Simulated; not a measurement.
# Preparing LaOF (P4/nmm) as a host crystal, part 2 of 2

Aim: the runs on the perfect crystal LaOF (P4/nmm) that a defect calculation needs first.

Plane-wave PAW DFT, r2SCAN; relaxation of the host's cell and atoms (the session's first sound run).

So far. Step 3 (Dielectric tensors of the host): The principal values of the electronic dielectric tensor are 3.33, 3.78 and 3.78. The principal values of the static dielectric tensor are 12.96, 17.99 and 17.99.

**5. Self-consistent run**

This step: plane-wave PAW DFT, r2SCAN; single point of the defect-free supercell, a test of its k-points.

System of this step: LaOF (P4/nmm). Symmetry: P4/nmm, No. 129, tetragonal system. Conventional cell: a = 4.077 Å, b = 4.077 Å, c = 5.825 Å, α = 90.00°, β = 90.00°, γ = 90.00°. Nearest to La lie 4 O at 2.39 Å and 4 F at 2.63 Å. Nearest to O lie 4 La at 2.39 Å. Nearest to F lie 4 La at 2.63 Å. Farther neighbours and most contacts between anions are not listed.

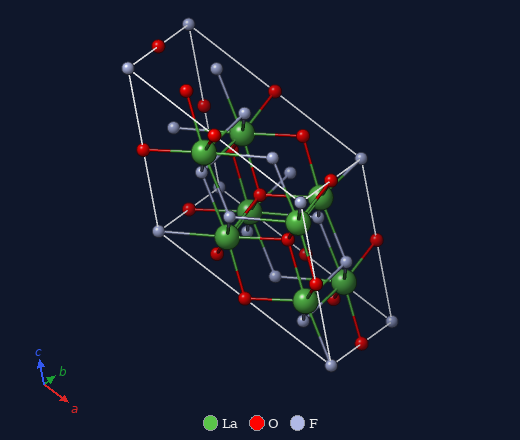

The cell of this step (lanthanum green, oxygen red, fluorine light blue). Bonds to atoms that aren't drawn are left out. Some periodic images of atoms are drawn too.

Input file pristine.sampling/input.yaml:

```yaml
crystal:
  lattice:
    - [-4.0768104125, 4.0768104125, 5.8253767652]
    - [4.0768104125, -4.0768104125, 5.8253767652]
    - [4.0768104125, 4.0768104125, -5.8253767652]
  atoms:
    - { symbol: La, position: [0.3577929075, 0.1077929075, 0.75] }
    - { symbol: La, position: [0.3577929075, 0.6077929075, 0.25] }
    - { symbol: La, position: [0.8577929075, 0.1077929075, 0.25] }
    - { symbol: La, position: [0.8577929075, 0.6077929075, 0.75] }
    - { symbol: La, position: [0.3922070925, 0.1422070925, 0.25] }
    - { symbol: La, position: [0.3922070925, 0.6422070925, 0.75] }
    - { symbol: La, position: [0.8922070925, 0.1422070925, 0.75] }
    - { symbol: La, position: [0.8922070925, 0.6422070925, 0.25] }
    - { symbol: O, position: [0.25, 0.25, 0.0] }
    - { symbol: O, position: [0.25, 0.75, 0.5] }
    - { symbol: O, position: [0.75, 0.25, 0.5] }
    - { symbol: O, position: [0.75, 0.75, 0.0] }
    - { symbol: O, position: [0.0, 0.0, 0.5] }
    - { symbol: O, position: [0.0, 0.5, 0.0] }
    - { symbol: O, position: [0.5, 0.0, 0.0] }
    - { symbol: O, position: [0.5, 0.5, 0.5] }
    - { symbol: F, position: [0.25, 0.25, 0.5] }
    - { symbol: F, position: [0.25, 0.75, 0.0] }
    - { symbol: F, position: [0.75, 0.25, 0.0] }
    - { symbol: F, position: [0.75, 0.75, 0.5] }
    - { symbol: F, position: [0.0, 0.0, 0.0] }
    - { symbol: F, position: [0.0, 0.5, 0.5] }
    - { symbol: F, position: [0.5, 0.0, 0.5] }
    - { symbol: F, position: [0.5, 0.5, 0.0] }
basis:
  ecutwfc: 500
  xc_grid: 2
hamiltonian:
  xc: r2scan
kpoints:
  mp_grid: { grid: [1, 1, 1], shift: [0.25, 0.25, 0.25] }
scf:
  occupations: { method: fermi_dirac, width: 0.01 }
  max_iter: 80
```

On the command line:

```console
> dft run input.yaml --threads 4 --pin off --max-ram 13189MiB --backend cpu --events-out ev --progress --plain --runs-dir out
```

Numbers of over 12 decimals in the logs are rounded to 6 here.

Log:

```text
[...]
Crystal: 24 atoms, lattice volume = 387.280 Å³
Basis set: ecut = 500 eV, 9809 PW (Γ), exchange–correlation on 120×120×120 points (8 copies of the dense FFT grid, shifted against one another)
Bands: 120, of which v1, the nominal top of the filled ones, is band 96 counted from 1 (95 counted from 0)
Symmetry: 64 space group operations
[...]
k-points: 1
[...]
SCF iter   1: F=—  HF=-61199.976182 eV  |F-HF|=—  |Δ(HF+E_count)|=         —  Δρ=1.19e-2  dr2=6.67e-1  dr2_τ=7.83e-1  ethr=1.77e-3  ⟨swp⟩=8.0  Hψ=520  notcnv=0
[...]
SCF iter   9: F=-61200.507950 eV  HF=-61200.507950 eV  |F-HF|=3.61e-8  |Δ(HF+E_count)|=   3.36e-7  Δρ=3.30e-6  dr2=4.79e-8  dr2_τ=8.48e-10  ethr=2.02e-10  ⟨swp⟩=3.0  Hψ=299  notcnv=0
SCF 1 converged in 9 iterations: F = -61200.507950 eV  dr2 = 4.79e-8
[...]
SCF converged after 9 iterations
Free energy (F): -61200.507950 eV
[...]
Internal energy: -61200.507950 eV  (E = F + TS)
E sigma→0 (E₀):  -61200.507950 eV
Fermi energy:    10.328397 eV
[...]
```

Wall time 2.7 s (4 threads of Arm Neoverse V1, shared host); peak memory 0.83 GiB.

Numbers from this step:

```
energy over dense mesh : -0.02446 eV/atom
```

**6. Defect free supercell relaxed from its symmetric sites**

This cell, the one that will hold the defects, is built from the relaxed host. Its coarser k-points can move the atoms a little, so it is relaxed from the symmetric sites, as the reference for the test of stability.

This step: plane-wave PAW DFT, r2SCAN; relaxation of the defect-free supercell from its symmetric sites.

pristine.symmetric/input.yaml, as its differences from pristine.sampling/input.yaml of step 5:

```diff
@@ -40 +40,12 @@
   max_iter: 80
+output:
+  forces: true
+relax:
+  f_tol: 0.01
+  max_steps: 60
+  escape_saddle: false
+checkpoint:
+  write: "../pristine.symmetric.run"
+  compress: false
+  write_wavefunctions: false
+  write_every: 100000
```

Log:

```text
[...]
Crystal: 24 atoms, lattice volume = 387.280 Å³
Basis set: ecut = 500 eV, 9809 PW (Γ), exchange–correlation on 120×120×120 points (8 copies of the dense FFT grid, shifted against one another)
Bands: 120, of which v1, the nominal top of the filled ones, is band 96 counted from 1 (95 counted from 0)
Symmetry: 64 space group operations
[...]
k-points: 1
[...]
SCF iter   1: F=—  HF=-61199.976182 eV  |F-HF|=—  |Δ(HF+E_count)|=         —  Δρ=1.19e-2  dr2=6.67e-1  dr2_τ=7.83e-1  ethr=1.77e-3  ⟨swp⟩=8.0  Hψ=520  notcnv=0
[...]
SCF iter   8: F=-61200.507949 eV  HF=-61200.507951 eV  |F-HF|=1.39e-6  |Δ(HF+E_count)|=   1.59e-6  Δρ=1.98e-5  dr2=1.74e-6  dr2_τ=3.06e-8  ethr=1.30e-9  ⟨swp⟩=3.0  Hψ=395  notcnv=0
SCF 1 converged in 8 iterations: F = -61200.507949 eV  dr2 = 1.74e-6
[...]
relax step   1: F+E_penalty+E_count = -61200.50794925 eV  Δ(F+E_penalty+E_count) = +0.000e0 eV  max|allowed force component| = 5.846e-2 eV/Å  Δτ_max = 0.0000 Å  (8 SCF iters, dr2 threshold 2.50e-6 eV, accepted)
[...]
relax step   2: F+E_penalty+E_count = -61200.50473743 eV  Δ(F+E_penalty+E_count) = +3.212e-3 eV  max|allowed force component| = 1.570e-1 eV/Å  Δτ_max = 0.0082 Å  (6 SCF iters, dr2 threshold 2.14e-7 eV, rejected (line search))
SCF iter   1: F=—  HF=-61200.506650 eV  |F-HF|=—  |Δ(HF+E_count)|=         —  Δρ=6.01e-4  dr2=1.15e-3  dr2_τ=1.23e-3  ethr=5.74e-6  ⟨swp⟩=4.0  Hψ=228  notcnv=0  defer=11
[...]
SCF iter   6: F=-61200.508475 eV  HF=-61200.508475 eV  |F-HF|=4.90e-9  |Δ(HF+E_count)|=   4.84e-8  Δρ=2.20e-6  dr2=1.22e-8  dr2_τ=1.29e-9  ethr=5.21e-11  ⟨swp⟩=4.0  Hψ=395  notcnv=0
SCF 3 converged in 6 iterations: F = -61200.508475 eV  dr2 = 1.22e-8
relax step   3: F+E_penalty+E_count = -61200.50847544 eV  Δ(F+E_penalty+E_count) = -5.262e-4 eV  max|allowed force component| = 1.568e-4 eV/Å  Δτ_max = 0.0022 Å  (6 SCF iters, accepted)
[...]
SCF iter   2: F=-61200.508475 eV  HF=-61200.508475 eV  |F-HF|=1.27e-9  |Δ(HF+E_count)|=  4.29e-10  Δρ=6.24e-7  dr2=1.33e-9  dr2_τ=2.90e-10  ethr=6.36e-12  ⟨swp⟩=3.0  Hψ=308  notcnv=0
SCF 4 converged in 2 iterations: F = -61200.508475 eV  dr2 = 1.33e-9
SCF converged after 2 iterations
Free energy (F): -61200.508475 eV
[...]
Internal energy: -61200.508475 eV  (E = F + TS)
E sigma→0 (E₀):  -61200.508475 eV
Fermi energy:    10.321980 eV
[...]
--- Forces (eV/Å), atoms counted from 1 ---
  atom   1  La     0.00000000     0.00000000    -0.00013960
  atom   2  La     0.00000000    -0.00000000    -0.00013960
  atom   3  La    -0.00000000    -0.00000000    -0.00013960
  atom   4  La     0.00000000    -0.00000000    -0.00013960
  atom   5  La     0.00000000     0.00000000     0.00013960
  atom   6  La    -0.00000000    -0.00000000     0.00013960
  atom   7  La    -0.00000000     0.00000000     0.00013960
  atom   8  La     0.00000000     0.00000000     0.00013960
  atom   9  O     -0.00000000    -0.00000000     0.00000000
  atom  10  O     -0.00000000    -0.00000000    -0.00000000
  atom  11  O      0.00000000     0.00000000    -0.00000000
  atom  12  O     -0.00000000    -0.00000000    -0.00000000
  atom  13  O     -0.00000000    -0.00000000    -0.00000000
  atom  14  O     -0.00000000     0.00000000     0.00000000
  atom  15  O      0.00000000    -0.00000000    -0.00000000
  atom  16  O      0.00000000     0.00000000    -0.00000000
  atom  17  F     -0.00000000    -0.00000000    -0.00000000
  atom  18  F     -0.00000000     0.00000000    -0.00000000
  atom  19  F     -0.00000000    -0.00000000     0.00000000
  atom  20  F      0.00000000     0.00000000     0.00000000
  atom  21  F     -0.00000000     0.00000000     0.00000000
  atom  22  F      0.00000000    -0.00000000     0.00000000
  atom  23  F      0.00000000     0.00000000    -0.00000000
  atom  24  F      0.00000000     0.00000000     0.00000000
  max |Σ_I F_I| component: 2.71e-20 eV/Å
--- Relaxed structure (3 steps of the walk, 2 accepted, 0 SCFs on fresh bases) ---
  F+E_penalty+E_count = -61200.50847544 eV   max|allowed force component| = 1.568e-4 eV/Å
  atoms:
    - { symbol: La, position: [0.357602, 0.107602, 0.75] }
    - { symbol: La, position: [0.357602, 0.607602, 0.25] }
    - { symbol: La, position: [0.857602, 0.107602, 0.250000] }
    - { symbol: La, position: [0.857602, 0.607602, 0.75] }
    - { symbol: La, position: [0.392398, 0.142398, 0.25] }
    - { symbol: La, position: [0.392398, 0.642398, 0.75] }
    - { symbol: La, position: [0.892398, 0.142398, 0.750000] }
    - { symbol: La, position: [0.892398, 0.642398, 0.25] }
    - { symbol: O, position: [0.25, 0.25, 0] }
    - { symbol: O, position: [0.25, 0.75, 0.5] }
    - { symbol: O, position: [0.75, 0.25, 0.5] }
    - { symbol: O, position: [0.75, 0.75, 0] }
    - { symbol: O, position: [0.0, 0.0, 0.5] }
    - { symbol: O, position: [0.0, 0.5, 0.0] }
    - { symbol: O, position: [0.5, 0.0, 0.0] }
    - { symbol: O, position: [0.5, 0.5, 0.5] }
    - { symbol: F, position: [0.25, 0.25, 0.5] }
    - { symbol: F, position: [0.25, 0.75, 0.0] }
    - { symbol: F, position: [0.75, 0.25, 0.0] }
    - { symbol: F, position: [0.750000, 0.750000, 0.5] }
    - { symbol: F, position: [0, 0, 0] }
    - { symbol: F, position: [0, 0.5, 0.5] }
    - { symbol: F, position: [0.5, 0, 0.5] }
    - { symbol: F, position: [0.5, 0.5, 0] }
```

It took 7.7 s on 4 threads; peak memory 0.83 GiB; 27 s of CPU time.

No atom moved by 0.005 Å in the relaxation.

**7. Defect free supercell relaxed from displaced atoms**

This step: plane-wave PAW DFT, r2SCAN; relaxation of the defect-free supercell from random displacements, a test of the host's stability.

pristine.rattled/input.yaml, as its differences from pristine.symmetric/input.yaml of step 6:

```diff
@@ -44,6 +44,6 @@
   f_tol: 0.01
-  max_steps: 60
-  escape_saddle: false
+  max_steps: 120
+  random_displacement: { amplitude: 0.08, seed: 2436 }
 checkpoint:
-  write: "../pristine.symmetric.run"
+  write: "../pristine.rattled.run"
   compress: false
```

Log:

```text
[...]
Crystal: 24 atoms, lattice volume = 387.280 Å³
Basis set: ecut = 500 eV, 9809 PW (Γ), exchange–correlation on 120×120×120 points (8 copies of the dense FFT grid, shifted against one another)
Bands: 120, of which v1, the nominal top of the filled ones, is band 96 counted from 1 (95 counted from 0)
Symmetry: 1 space group operations
k-points: 1
[...]
SCF iter   1: F=—  HF=-61199.386629 eV  |F-HF|=—  |Δ(HF+E_count)|=         —  Δρ=1.19e-2  dr2=6.68e-1  dr2_τ=7.99e-1  ethr=1.77e-3  ⟨swp⟩=8.0  Hψ=518  notcnv=0  defer=6
[...]
SCF iter   9: F=-61199.926255 eV  HF=-61199.926256 eV  |F-HF|=1.42e-7  |Δ(HF+E_count)|=   8.76e-7  Δρ=7.08e-6  dr2=2.23e-7  dr2_τ=5.40e-9  ethr=1.30e-9  ⟨swp⟩=4.0  Hψ=395  notcnv=0
SCF 1 converged in 9 iterations: F = -61199.926255 eV  dr2 = 2.23e-7
[...]
relax step   1: F+E_penalty+E_count = -61199.92625543 eV  Δ(F+E_penalty+E_count) = +0.000e0 eV  max|allowed force component| = 9.876e-1 eV/Å  Δτ_max = 0.0000 Å  (9 SCF iters, dr2 threshold 2.50e-6 eV, accepted)
[...]
relax step   2: F+E_penalty+E_count = -61199.77733119 eV  Δ(F+E_penalty+E_count) = +1.489e-1 eV  max|allowed force component| = 1.938e0 eV/Å  Δτ_max = 0.1912 Å  (7 SCF iters, dr2 threshold 6.10e-5 eV, rejected (line search))
relax step   3: F+E_penalty+E_count = -61200.50815480 eV  Δ(F+E_penalty+E_count) = -5.819e-1 eV  max|allowed force component| = 2.256e-2 eV/Å  Δτ_max = 0.0892 Å  (9 SCF iters, accepted)
SCF iter   1: F=—  HF=-61200.507813 eV  |F-HF|=—  |Δ(HF+E_count)|=         —  Δρ=6.38e-4  dr2=6.63e-4  dr2_τ=1.23e-2  ethr=4.39e-6  ⟨swp⟩=3.0  Hψ=232  notcnv=0  defer=11
[...]
SCF iter   6: F=-61200.508457 eV  HF=-61200.508457 eV  |F-HF|=1.59e-9  |Δ(HF+E_count)|=   4.95e-8  Δρ=1.94e-6  dr2=9.57e-9  dr2_τ=1.32e-9  ethr=5.21e-11  ⟨swp⟩=4.0  Hψ=395  notcnv=0
SCF 4 converged in 6 iterations: F = -61200.508457 eV  dr2 = 9.57e-9
relax step   4: F+E_penalty+E_count = -61200.50845650 eV  Δ(F+E_penalty+E_count) = -3.017e-4 eV  max|allowed force component| = 7.345e-4 eV/Å  Δτ_max = 0.0059 Å  (6 SCF iters, accepted)
[...]
SCF iter   2: F=-61200.508457 eV  HF=-61200.508457 eV  |F-HF|=2.24e-9  |Δ(HF+E_count)|=   2.33e-9  Δρ=8.73e-7  dr2=2.52e-9  dr2_τ=2.38e-10  ethr=4.97e-12  ⟨swp⟩=3.0  Hψ=308  notcnv=0
SCF 5 converged in 2 iterations: F = -61200.508457 eV  dr2 = 2.52e-9
SCF converged after 2 iterations
Free energy (F): -61200.508457 eV
[...]
Internal energy: -61200.508457 eV  (E = F + TS)
E sigma→0 (E₀):  -61200.508457 eV
Fermi energy:    10.321968 eV
[...]
--- Forces (eV/Å), atoms counted from 1 ---
  atom   1  La     0.00002173     0.00026079    -0.00013608
  atom   2  La    -0.00010533     0.00022960     0.00006517
  atom   3  La    -0.00005915     0.00034232    -0.00006571
  atom   4  La    -0.00006281     0.00031676    -0.00002448
  atom   5  La     0.00015356     0.00001499     0.00002079
  atom   6  La     0.00002491     0.00022295     0.00013635
  atom   7  La     0.00012022     0.00014644    -0.00009839
  atom   8  La    -0.00002718     0.00012528     0.00004412
  atom   9  O      0.00013320     0.00055183    -0.00008951
  atom  10  O     -0.00002348     0.00015967    -0.00017537
  atom  11  O      0.00010547     0.00002923    -0.00018106
  atom  12  O      0.00003104     0.00039851    -0.00001714
  atom  13  O      0.00029289     0.00031859    -0.00032577
  atom  14  O     -0.00018697     0.00016019    -0.00015754
  atom  15  O     -0.00014959     0.00019516    -0.00002056
  atom  16  O      0.00021229     0.00030124     0.00004411
  atom  17  F     -0.00043472    -0.00033067    -0.00012425
  atom  18  F      0.00018558     0.00017099    -0.00012348
  atom  19  F      0.00019224     0.00020923    -0.00001874
  atom  20  F     -0.00046915    -0.00028102    -0.00011496
  atom  21  F     -0.00026225    -0.00036148     0.00007834
  atom  22  F      0.00005538     0.00022455    -0.00006804
  atom  23  F      0.00014880     0.00042113    -0.00018217
  atom  24  F     -0.00022594    -0.00060475    -0.00004463
  max |Σ_I F_I| component: 3.22e-3 eV/Å
--- Relaxed structure (4 steps of the walk, 3 accepted, 0 SCFs on fresh bases) ---
  F+E_penalty+E_count = -61200.50845650 eV   max|allowed force component| = 7.345e-4 eV/Å
  atoms:
    - { symbol: La, position: [0.356179, 0.107643, 0.748885] }
    - { symbol: La, position: [0.356176, 0.607641, 0.248887] }
    - { symbol: La, position: [0.856175, 0.107642, 0.248881] }
    - { symbol: La, position: [0.856174, 0.607643, 0.748886] }
    - { symbol: La, position: [0.390975, 0.142435, 0.248884] }
    - { symbol: La, position: [0.390970, 0.642436, 0.748885] }
    - { symbol: La, position: [0.890976, 0.142439, 0.748882] }
    - { symbol: La, position: [0.890975, 0.642441, 0.248888] }
    - { symbol: O, position: [0.248556, 0.250028, -0.001139] }
    - { symbol: O, position: [0.248587, 0.750043, 0.498903] }
    - { symbol: O, position: [0.748588, 0.250042, 0.498900] }
    - { symbol: O, position: [0.748555, 0.750028, -0.001134] }
    - { symbol: O, position: [-0.001424, 3.123568752061434e-5, 0.498862] }
    - { symbol: O, position: [-0.001416, 0.500056, -0.001096] }
    - { symbol: O, position: [0.498581, 5.235041399911933e-5, -0.001099] }
    - { symbol: O, position: [0.498569, 0.500025, 0.498865] }
    - { symbol: F, position: [0.248606, 0.250095, 0.498961] }
    - { symbol: F, position: [0.248556, 0.750012, -0.001168] }
    - { symbol: F, position: [0.748554, 0.250011, -0.001171] }
    - { symbol: F, position: [0.748604, 0.750097, 0.498962] }
    - { symbol: F, position: [-0.001395, 6.068959532324521e-5, -0.001046] }
    - { symbol: F, position: [-0.001469, 0.500024, 0.498835] }
    - { symbol: F, position: [0.498528, 2.1058782413546862e-5, 0.498822] }
    - { symbol: F, position: [0.498618, 0.500063, -0.001035] }
```

It took 21 s on 4 threads; peak memory 0.82 GiB; 81 s of CPU time.

Step by step:

```csv
step,energy less that of the first step (eV),largest force component (eV/Å)
1,0.0000,0.9876
2,0.1489,1.9379
3,-0.5819,0.0226
4,-0.5822,0.0007
```

Relaxation step 2 was tried and not accepted.

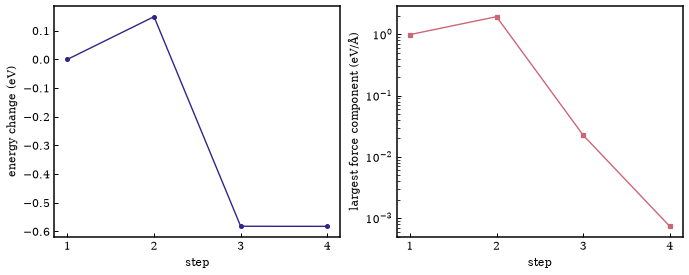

Energy and largest force along the relaxation.

The relaxation ends 24 meV an atom lower than the displaced start, with a largest force component of 7.3e-4 eV/Å.

**8. Summary of results**

```json
{
 "primitive cell vectors, lengths": "4.077, 4.077, 5.825 Å",
 "electronic dielectric constant": "principal values (3.33, 3.78, 3.78)",
 "static dielectric constant": "principal values (12.96, 17.99, 17.99)",
 "gap on the k-mesh of the response run (PBEsol)": "4.59 eV",
 "supercell relaxed in its symmetry less the displaced and relaxed one": "0.000 eV",
 "energy an atom at one point at (¼, ¼, ¼) less that on the dense mesh": "-0.024 eV"
}
```

**Reading.** Step 7: The energy fell by 0.582 eV from the randomly displaced start; the atoms end within 0.005 Å of the sites as typed, once the mean shift is taken out. The displaced cell ends within 0.01 eV of the symmetric one relaxed in its symmetry, so no lower structure shows in this supercell. The k-mesh can miss the band edges, so this gap is an upper bound at this level. All at zero temperature.

[Logs are printed without paths, hosts, clocks, repeated set-up lines and the standing remarks that a program may print on its own settings, such as how far it seeks lower states.]

[Hosts, paths, dates, database ids (printed as entryN), source tags and the programs' standing remarks are cut or masked in the printed files.]

[Runs of the host that timed out are not shown.]

[For some hosts the program warned that the k-mesh of the response run may be too coarse for force constants and the static dielectric constant; such warnings are not always shown.]
